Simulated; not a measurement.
# Hf (P6_3/mmc, 2 atoms in the cell): energy less the reference against volume, fitted and tested on a withheld row

System: Hf (P6_3/mmc, 2 atoms in the cell), 2 Hf in the cell. From the study “Hf (P6_3/mmc, 2 atoms in the cell): zone-centre modes under pressure”.

Method: DFT PBEsol, scalar-relativistic, plane waves, PAW; PAW set soft_1. Settings shared by all rows: cutoff 420 eV, 15×15×8 k-mesh. Spin-orbit coupling is left out, which can matter for the heavy elements here. The PAW files were made for PBE; the program adapts parts of them to the functional of the run, but their partial waves stay those of PBE, an approximation that was not tested in this session. Only the zone centre was solved, so an instability at another wavevector cannot show here.

Each row is one cell with its response, relaxed at fixed volume as far as symmetry leaves anything free; energies are extrapolated to zero smearing, and E0 is that at rest; shape and atoms are relaxed in each cell where symmetry leaves them free; all runs use 15×15×8 k points and Methfessel-Paxton smearing of 0.2 eV.

The table, with one value held back:

```tsv
volume (Å³/atom)	energy less the reference (meV/atom)
19.445	89.65
19.877	55.62
20.309	30.34
20.741	?
21.173	3.19
21.389	0.79
21.605	0.00
22.037	2.97
22.469	11.57
22.902	25.34
```

**Question.** What energy less the reference should the row at volume = 20.741 Å³/atom hold? Fit a suitable law to the other rows.

**Law.** Energy against volume follows the Birch–Murnaghan form, which is a polynomial in the Eulerian strain: third order, a cubic in t = (V/21.389)^(−2/3) − 1. In symbols, E = c0 + c1 t + c2 t² + c3 t³, with energy less the reference in meV/atom.

**Fit.** Least squares on 9 rows gives c0 = 0.79523, c1 = 234.999, c2 = 17417.8 and c3 = -5228.61.

```tsv
volume (Å³/atom)	t	computed	fit	computed − fit
19.445	0.065586	89.65	89.655	-0.005
19.877	0.05009	55.62	55.610	0.010
20.309	0.035145	30.34	30.342	-0.002
21.173	0.0067896	3.19	3.192	-0.002
21.389	0	0.79	0.795	-0.005
21.605	-0.0066763	0.00	0.004	-0.004
22.037	-0.019701	2.97	2.966	0.004
22.469	-0.032306	11.57	11.559	0.011
22.902	-0.044542	25.34	25.347	-0.007
```

The slope vanishes at t = -0.006726, so the minimum lies at V = 21.389 × (1 + t)^(−3/2) = 21.61 Å³/atom. There B = V d²E/dV² = (4/9)(1 + t)² (d²E/dt²) / V = 114 GPa.

**Prediction.** At volume = 20.741 Å³/atom, t = 0.020721, so the law predicts 13.097 meV/atom. The computed value is 13.10 meV/atom, within one unit of its last digit of the prediction. The row lies between fitted rows, so this is an interpolation. The miss is of the size of the rounding of the printed values.

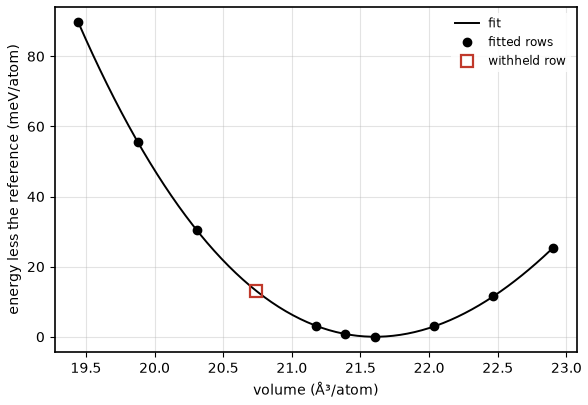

The rows, the fitted law and the withheld row.

Wall times in the study that this comes from, which may hold more runs than are used here (PBEsol, Hf, 2 atoms, k-mesh 15×15×8, cutoff 420 eV), all on 4 threads of Intel Xeon Platinum 8488C (Sapphire Rapids), shared host:

| run | runs | wall time |
| --- | --- | --- |
| cell relaxation | 11 | 6.8 to 12 s each |
| DFPT phonons | 10 | 26 to 36 s each |

[Logs are printed without paths, hosts, clocks, repeated set-up lines and the standing remarks that a program may print on its own settings, such as how far it seeks lower states.]

[Hosts, paths, dates, database ids (printed as entryN), source tags and the programs' standing remarks are cut or masked in the printed files.]
